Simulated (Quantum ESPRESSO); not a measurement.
# IrO2: valence-band photoemission, part 19 of 22

Aim: the valence spectrum of IrO2 from He I to hard X-rays, and which orbitals make each feature.

From the literature, measured:
- Band energy, d-band center of the valence band photoemission spectrum relative to the Fermi level: -2.78 eV (valence band photoemission, background-corrected; rutile Ir oxide reference; Centroid computed from the measured valence band spectrum; occupied states only, includes O 2p contribution, depends on background and integration range). “Sub-10-nm-sized Au@AuxIr1−x metal-core/alloy-shell nanoparticles as highly durable catalysts for acidic water splitting”, 2024, pmc:10914371.
- Spin–orbit splitting, Ir 4f core level splitting (4f5/2 - 4f7/2), approximate: 3 eV (XPS, monochromatic Al K-alpha; sintered polycrystalline pellet, fractured in vacuum; core-level 4f splitting from peak positions, not a valence band splitting). “Anomalies in the electronic structure of a 5d transition metal oxide, IrO2”, 2021, arxiv:2109.12330.

Quantum ESPRESSO 7.5; DFT, PBE, plane waves, ultrasoft GBRV pseudopotentials, scalar-relativistic (the session's first sound run).

So far. Step 15 (With LDA: bands): Of the bands kept, 4 cross the Fermi level on this path, both spins counted. Step 16 (Another Hubbard U: self-consistent run): The run ends at a pressure of 5.99 GPa, with forces up to 0.077 eV/Å.

### Step 19. Another Hubbard U: bands

Level of this step: DFT, PBE+U, plane waves, ultrasoft GBRV pseudopotentials, scalar-relativistic (Quantum ESPRESSO).

The bands are solved at chosen points on the fixed potential.

Contents of bands.in:

```
&control
  calculation = 'bands'
  prefix = 'pes'
  outdir = './tmp'
  pseudo_dir = './pp'
  verbosity = 'high'
/
&system
  ibrav = 0
  nat = 6
  ntyp = 3
  ecutwfc = 40.0
  ecutrho = 200.0
  occupations = 'smearing'
  nbnd = 44
  smearing = 'fd'
  degauss = 0.00147
  nspin = 2
  starting_magnetization(1) = 0.04
  starting_magnetization(2) = -0.04
/
&electrons
  conv_thr = 3.6e-08
  mixing_beta = 0.3
  electron_maxstep = 120
  diago_full_acc = .true.
/
ATOMIC_SPECIES
Ir 192.2170 ir_pbe_v1.2.uspp.F.UPF
Ir1 192.2170 ir_pbe_v1.2.uspp.F.UPF
O 15.9990 o_pbe_v1.2.uspp.F.UPF
CELL_PARAMETERS angstrom
 4.505100000 0.000000000 0.000000000
 0.000000000 4.505100000 0.000000000
 0.000000000 0.000000000 3.158600000
ATOMIC_POSITIONS crystal
Ir 0.500000000 0.500000000 0.500000000
Ir1 0.000000000 0.000000000 0.000000000
O 0.807700000 0.192300000 0.500000000
O 0.692300000 0.692300000 0.000000000
O 0.192300000 0.807700000 0.500000000
O 0.307700000 0.307700000 0.000000000
K_POINTS crystal
93
 0.00000000 0.00000000 0.00000000 1
 0.00000000 0.05000000 0.00000000 1
 0.00000000 0.10000000 0.00000000 1
 0.00000000 0.15000000 0.00000000 1
 0.00000000 0.20000000 0.00000000 1
 0.00000000 0.25000000 0.00000000 1
 ! [... 85 more points ...]
 0.50000000 0.50000000 0.45000000 1
 0.50000000 0.50000000 0.50000000 1
HUBBARD (ortho-atomic)
U Ir-5d 0.8
U Ir1-5d 0.8
```

The run is started by

```
> OMP_NUM_THREADS=1 mpirun -n 4 pw.x -nk 4 -in bands.in > bands.out
```

The log of the run:

```text
[banner, memory and clock lines left out]
Program PWSCF v.7.5 starts

          URL

     Atomic positions and unit cell read from directory:
     ./tmp/pes.save/

     Message from routine setup:
     using ibrav=0 with symmetry is DISCOURAGED, use correct ibrav instead

     G-vector sticks info

     bravais-lattice index     =            0
     lattice parameter (alat)  =       8.5134  a.u.
     unit-cell volume          =     432.6135 (a.u.)^3
     number of atoms/cell      =            6
     number of atomic types    =            3
     number of electrons       =        54.00
     number of Kohn-Sham states=           44
     kinetic-energy cutoff     =      40.0000  Ry
     charge density cutoff     =     200.0000  Ry
     Exchange-correlation= SLA  PW   PBE  PBE
                           (   1   4   3   4   0   0   0)
     Hubbard projectors: ortho-atomic
     Hubbard parameters of DFT+U (Dudarev formulation) in eV:
     U(Ir-5d) =  0.8000
     U(Ir1-5d) =  0.8000

     Internal variables: lda_plus_u =T, lda_plus_u_kind = 0

     Internal variables: orbital_resolved =F, hub_pot_fix =F, apply_U = F

     celldm(1)=   8.513405  celldm(2)=   0.000000  celldm(3)=   0.000000
     celldm(4)=   0.000000  celldm(5)=   0.000000  celldm(6)=   0.000000

     crystal axes: (cart. coord. in units of alat)
               a(1) = (   1.000000   0.000000   0.000000 )
               a(2) = (   0.000000   1.000000   0.000000 )
               a(3) = (   0.000000   0.000000   0.701117 )

     reciprocal axes: (cart. coord. in units 2 pi/alat)
               b(1) = (  1.000000  0.000000  0.000000 )
               b(2) = (  0.000000  1.000000  0.000000 )
               b(3) = (  0.000000  0.000000  1.426296 )

     PseudoPot. # 1 for Ir read from file:
     ./pp/ir_pbe_v1.2.uspp.F.UPF
     Pseudo is Ultrasoft + core correction, Zval = 15.0
     Generated by new atomic code, or converted to UPF format
     Using radial grid of  983 points,  7 beta functions with:
                l(1) =   0
                l(2) =   0
                l(3) =   1
                l(4) =   1
                l(5) =   1
                l(6) =   2
                l(7) =   2
     Q(r) pseudized with  8 coefficients,  rinner =    1.400   1.400   1.400
                                                       1.400   1.400

     PseudoPot. # 2 for Ir read from file:
     ./pp/ir_pbe_v1.2.uspp.F.UPF
     Pseudo is Ultrasoft + core correction, Zval = 15.0
     Generated by new atomic code, or converted to UPF format
     Using radial grid of  983 points,  7 beta functions with:
                l(1) =   0
                l(2) =   0
                l(3) =   1
                l(4) =   1
                l(5) =   1
                l(6) =   2
                l(7) =   2
     Q(r) pseudized with  8 coefficients,  rinner =    1.400   1.400   1.400
                                                       1.400   1.400

     PseudoPot. # 3 for O  read from file:
     ./pp/o_pbe_v1.2.uspp.F.UPF
     Pseudo is Ultrasoft + core correction, Zval =  6.0
     Generated by new atomic code, or converted to UPF format
     Using radial grid of  737 points,  5 beta functions with:
                l(1) =   0
                l(2) =   0
                l(3) =   1
                l(4) =   1
                l(5) =   2
     Q(r) pseudized with  8 coefficients,  rinner =    0.900   0.900   0.900
                                                       0.900   0.900

     atomic species   valence    mass     pseudopotential
     Ir               15.00   192.21700     Ir( 1.00)
     Ir1              15.00   192.21700     Ir( 1.00)
     O                 6.00    15.99900     O ( 1.00)

     Starting magnetic structure
     atomic species   magnetization
     Ir              0.040
     Ir1            -0.040
     O               0.000

      8 Sym. Ops., with inversion, found

                                    s                        frac. trans.

      isym =  1     identity

 cryst.   s( 1) = (     1          0          0      )
                  (     0          1          0      )
                  (     0          0          1      )

 cart.    s( 1) = (  1.0000000  0.0000000  0.0000000 )
                  (  0.0000000  1.0000000  0.0000000 )
                  (  0.0000000  0.0000000  1.0000000 )

      isym =  2     180 deg rotation - cart. axis [0,0,1]

 cryst.   s( 2) = (    -1          0          0      )
                  (     0         -1          0      )
                  (     0          0          1      )

 cart.    s( 2) = ( -1.0000000  0.0000000  0.0000000 )
                  (  0.0000000 -1.0000000  0.0000000 )
                  (  0.0000000  0.0000000  1.0000000 )

      isym =  3     180 deg rotation - cart. axis [1,1,0]

 cryst.   s( 3) = (     0          1          0      )
                  (     1          0          0      )
                  (     0          0         -1      )

 cart.    s( 3) = (  0.0000000  1.0000000  0.0000000 )
                  (  1.0000000  0.0000000  0.0000000 )
                  (  0.0000000  0.0000000 -1.0000000 )

      isym =  4     180 deg rotation - cart. axis [1,-1,0]

 cryst.   s( 4) = (     0         -1          0      )
                  (    -1          0          0      )
                  (     0          0         -1      )

 cart.    s( 4) = (  0.0000000 -1.0000000  0.0000000 )
                  ( -1.0000000  0.0000000  0.0000000 )
                  (  0.0000000  0.0000000 -1.0000000 )

      isym =  5     inversion

 cryst.   s( 5) = (    -1          0          0      )
[...]
cart.    s( 5) = ( -1.0000000  0.0000000  0.0000000 )
[...]
isym =  6     inv. 180 deg rotation - cart. axis [0,0,1]

 cryst.   s( 6) = (     1          0          0      )
[...]
cart.    s( 6) = (  1.0000000  0.0000000  0.0000000 )
[...]
isym =  7     inv. 180 deg rotation - cart. axis [1,1,0]

 cryst.   s( 7) = (     0         -1          0      )
                  (    -1          0          0      )
                  (     0          0          1      )

 cart.    s( 7) = (  0.0000000 -1.0000000  0.0000000 )
                  ( -1.0000000  0.0000000  0.0000000 )
                  (  0.0000000  0.0000000  1.0000000 )

      isym =  8     inv. 180 deg rotation - cart. axis [1,-1,0]

 cryst.   s( 8) = (     0          1          0      )
                  (     1          0          0      )
                  (     0          0          1      )

 cart.    s( 8) = (  0.0000000  1.0000000  0.0000000 )
                  (  1.0000000  0.0000000  0.0000000 )
                  (  0.0000000  0.0000000  1.0000000 )

   Cartesian axes

[...]
eigenvalues:
       0.435  0.457  0.824  0.887  0.972
     eigenvectors (columns):
       0.000  0.584  0.000 -0.000 -0.812
      -0.707  0.000 -0.000  0.707 -0.000
      -0.707  0.000 -0.000 -0.707  0.000
       0.000  0.000 -1.000 -0.000 -0.000
       0.000  0.812 -0.000  0.000  0.584
     occupation matrix ns (before diag.):
       0.796 -0.000 -0.000  0.000 -0.244
      -0.000  0.661 -0.226  0.000  0.000
      -0.000 -0.226  0.661  0.000  0.000
       0.000  0.000  0.000  0.824 -0.000
      -0.244  0.000  0.000 -0.000  0.632
     SPIN  2
     eigenvalues:
       0.435  0.457  0.823  0.888  0.972
     eigenvectors (columns):
       0.000  0.584  0.000 -0.000 -0.812
      -0.707  0.000 -0.000  0.707 -0.000
      -0.707  0.000  0.000 -0.707  0.000
       0.000  0.000 -1.000 -0.000 -0.000
[...]
occupation matrix ns (before diag.):
[...]
------------------------ ATOM    2 ------------------------
     Tr[ns(  2)] (up, down, total) =   3.57438  3.57523  7.14961
     Atomic magnetic moment for atom   2 =  -0.00086
     SPIN  1
     eigenvalues:
[...]
eigenvectors (columns):
[...]
occupation matrix ns (before diag.):
[...]
SPIN  2
     eigenvalues:
[...]
eigenvectors (columns):
[...]
-0.707  0.000 -0.000  0.707  0.000
       0.000  0.000  1.000  0.000 -0.000
       0.000  0.812  0.000 -0.000  0.584
     occupation matrix ns (before diag.):
       0.796 -0.000 -0.000 -0.000  0.244
      -0.000  0.661  0.226  0.000  0.000
      -0.000  0.226  0.661  0.000  0.000
      -0.000  0.000  0.000  0.824 -0.000
       0.244  0.000  0.000 -0.000  0.632

     Number of occupied Hubbard levels =   14.2992

     Atomic wfc used for Hubbard projectors are orthogonalized

     Starting wfcs are   40 randomized atomic wfcs +    4 random wfcs

     Band Structure Calculation
     Davidson diagonalization with overlap

     Computing kpt #:     1  of    47 on this pool

     Computing kpt #:     2  of    47 on this pool

     Computing kpt #:     3  of    47 on this pool

     Computing kpt #:     4  of    47 on this pool

     Computing kpt #:     5  of    47 on this pool

     Computing kpt #:     6  of    47 on this pool

     Computing kpt #:     7  of    47 on this pool

     Computing kpt #:     8  of    47 on this pool

     Computing kpt #:     9  of    47 on this pool

     Computing kpt #:    10  of    47 on this pool

     Computing kpt #:    11  of    47 on this pool

     Computing kpt #:    12  of    47 on this pool

     Computing kpt #:    13  of    47 on this pool

     Computing kpt #:    14  of    47 on this pool

     Computing kpt #:    15  of    47 on this pool

     Computing kpt #:    16  of    47 on this pool

[...]
Computing kpt #:    40  of    47 on this pool

     Computing kpt #:    41  of    47 on this pool

     Computing kpt #:    42  of    47 on this pool

     Computing kpt #:    43  of    47 on this pool

     Computing kpt #:    44  of    47 on this pool

     Computing kpt #:    45  of    47 on this pool

     Computing kpt #:    46  of    47 on this pool

     Computing kpt #:    47  of    47 on this pool

     ethr =  6.67E-11,  avg # of iterations = 33.8

     End of band structure calculation

 ------ SPIN UP ------------

          k = 0.0000 0.0000 0.0000 (  1853 PWs)   bands (ev):

   -36.2917 -36.2912 -36.1655 -36.1490 -36.0394 -36.0389  -7.1436  -5.9336
    -4.8569  -4.8567   4.1446   4.4343   6.0276   6.0931   6.0932   8.8915
     9.1292   9.1292  10.4324  11.0759  11.0761  11.1452  11.3832  11.3832
    11.4426  11.5845  11.7163  14.8762  15.1546  18.2127  18.2127  18.3294
    19.7855  22.5614  22.5615  24.0871  24.0904  26.0125  27.1744  27.3722
    29.3511  29.4325  30.5493  30.7100

          k = 0.0000 0.0500 0.0000 (  1849 PWs)   bands (ev):

   -36.2916 -36.2911 -36.1654 -36.1491 -36.0395 -36.0390  -7.1336  -5.9318
    -4.8708  -4.8630   4.1704   4.4536   6.0450   6.0956   6.0971   8.8776
     9.0781   9.0961  10.3609  10.9189  11.0182  11.2061  11.4100  11.4528
    11.5471  11.6424  11.7078  14.9205  15.1342  18.1970  18.2012  18.3753
    19.7625  22.5634  22.5729  24.0871  24.0904  25.9919  27.1686  27.3563
    29.3795  29.3801  30.5792  30.7250

          k = 0.0000 0.1000 0.0000 (  1847 PWs)   bands (ev):

   -36.2915 -36.2910 -36.1651 -36.1494 -36.0396 -36.0391  -7.1037  -5.9269
    -4.9115  -4.8814   4.2465   4.5107   6.0972   6.1029   6.1085   8.8394
     8.9378   8.9972  10.1906  10.6480  10.9021  11.3110  11.4873  11.6178
    11.6533  11.7576  11.7611  15.0302  15.0928  18.1521  18.1677  18.5091
    19.6940  22.5654  22.6086  24.0870  24.0907  25.9303  27.1554  27.3156
    29.2381  29.4644  30.6682  30.7622

          k = 0.0000 0.1500 0.0000 (  1845 PWs)   bands (ev):

   -36.2913 -36.2908 -36.1646 -36.1499 -36.0399 -36.0394  -7.0545  -5.9206
[...]
29.0396  29.6039  30.8093  30.8138

          k = 0.0000 0.2000 0.0000 (  1849 PWs)   bands (ev):

[...]
28.8165  29.7950  30.8623  31.0122

          k = 0.0000 0.2500 0.0000 (  1847 PWs)   bands (ev):

[...]
28.5954  30.0330  30.9265  31.2594

          k = 0.0000 0.3000 0.0000 (  1851 PWs)   bands (ev):

[...]
28.4020  30.3111  31.0114  31.1494

          k = 0.0000 0.3500 0.0000 (  1841 PWs)   bands (ev):

[...]
28.2805  30.6197  30.6370  31.1272

          k = 0.0000 0.4000 0.0000 (  1835 PWs)   bands (ev):

[...]
28.3293  30.0761  30.9456  31.2831

          k = 0.0000 0.4500 0.0000 (  1828 PWs)   bands (ev):

[...]
28.6048  29.5274  31.2723  31.4861

          k = 0.0000 0.5000 0.0000 (  1826 PWs)   bands (ev):

[...]
29.0253  29.0254  31.5820  31.5820

          k = 0.0500 0.5000 0.0000 (  1826 PWs)   bands (ev):

[...]
28.9798  28.9799  31.6021  31.6021

          k = 0.1000 0.5000 0.0000 (  1828 PWs)   bands (ev):

[...]
28.8850  28.8851  31.6612  31.6612

          k = 0.1500 0.5000 0.0000 (  1834 PWs)   bands (ev):

[...]
28.8111  28.8112  31.7554  31.7554

          k = 0.2000 0.5000 0.0000 (  1834 PWs)   bands (ev):

[...]
28.7956  28.7957  31.8767  31.8767

          k = 0.2500 0.5000 0.0000 (  1826 PWs)   bands (ev):

[...]
28.8415  28.8416  32.0112  32.0112

[...]
28.0101  28.0103  29.2850  29.2853

          k = 0.0000 0.4000 0.7131 (  1864 PWs)   bands (ev):

[...]
28.0299  28.0300  29.3528  29.3530

          k = 0.0000 0.4500 0.7131 (  1862 PWs)   bands (ev):

[...]
28.0232  28.0233  29.4235  29.4238

          k = 0.0000 0.5000 0.7131 (  1868 PWs)   bands (ev):

[...]
28.0176  28.0178  29.4536  29.4539

          k = 0.0500 0.5000 0.7131 (  1872 PWs)   bands (ev):

[...]
28.1913  28.1915  29.4941  29.4944

          k = 0.1000 0.5000 0.7131 (  1872 PWs)   bands (ev):

[...]
28.3453  28.3454  29.7053  29.7055

          k = 0.1500 0.5000 0.7131 (  1864 PWs)   bands (ev):

[...]
8.3717   8.3719   9.2149   9.2153  10.5861  10.5864  11.3842  11.3852
    11.9420  11.9422  14.3047  14.3054  15.3924  15.3925  18.4759  18.4759
    23.5891  23.5892  24.0710  24.0714  24.4402  24.4403  26.3133  26.3134
    28.2748  28.2750  30.1397  30.1399

          k = 0.2000 0.5000 0.7131 (  1860 PWs)   bands (ev):

   -36.2910 -36.2906 -36.2605 -36.2603 -36.0249 -36.0244  -5.7916  -5.7913
    -5.2984  -5.2982   5.4765   5.4765   6.1243   6.1244   7.4886   7.4886
     8.3471   8.3472   9.3220   9.3227  10.5886  10.5888  11.5764  11.5774
    11.9439  11.9441  14.1989  14.1995  15.5049  15.5050  18.3331  18.3332
    23.6084  23.6085  24.0625  24.0628  24.3251  24.3252  26.0407  26.0408
    28.0701  28.0703  30.6726  30.6728

          k = 0.2500 0.5000 0.7131 (  1864 PWs)   bands (ev):

[... further rows ...]
```

Wall time 47 s (4 MPI ranks of Arm Neoverse V2, shared host).

Electronic bands along the path, in eV, zero at the Fermi level; # counts the bands kept:

```
    point  up #15  up #16  up #17  up #18  down #15  down #16  down #17  down #18
        Γ   -2.42   -2.28   -2.15    1.01     -2.42     -2.28     -2.15      1.01
        X   -1.29   -1.29   -0.27   -0.27     -1.29     -1.29     -0.27     -0.27
        M   -2.44   -2.44    0.26    0.26     -2.44     -2.44      0.25      0.26
        Γ   -2.42   -2.28   -2.15    1.01     -2.42     -2.28     -2.15      1.01
        Z   -0.66   -0.66    0.27    0.27     -0.66     -0.66      0.27      0.27
        R   -1.92   -1.92    0.58    0.58     -1.92     -1.92      0.58      0.58
        A   -1.18   -1.18   -0.49   -0.49     -1.18     -1.18     -0.49     -0.49
        Z   -0.66   -0.66    0.27    0.27     -0.66     -0.66      0.27      0.27
jump to X   -1.29   -1.29   -0.27   -0.27     -1.29     -1.29     -0.27     -0.27
        R   -1.92   -1.92    0.58    0.58     -1.92     -1.92      0.58      0.58
jump to M   -2.44   -2.44    0.26    0.26     -2.44     -2.44      0.25      0.26
        A   -1.18   -1.18   -0.49   -0.49     -1.18     -1.18     -0.49     -0.49
```

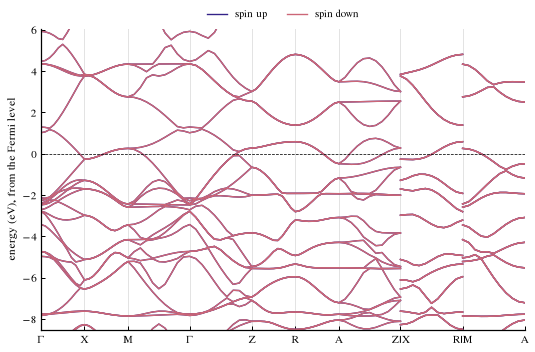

Electronic bands along the path; the two colours are the two spins.

Of the bands kept, 4 cross the Fermi level on this path, both spins counted.

(Part 19 of 22 ends here.)

[Logs are printed without paths, hosts, clocks, repeated set-up lines and the standing remarks that a program may print on its own settings, such as how far it seeks lower states.]

[Hosts, paths, dates, database ids (printed as entryN), source tags and the programs' standing remarks are cut or masked in the printed files.]

[Maps of the electrostatic potential energy from the unnamed code leave out the sawtooth potential of an applied field or a dipole correction, so their vacuum need not be flat; work functions include it.]

[Peak lists hold at most the 14 tallest peaks of each spectrum; further lines can be left out.]
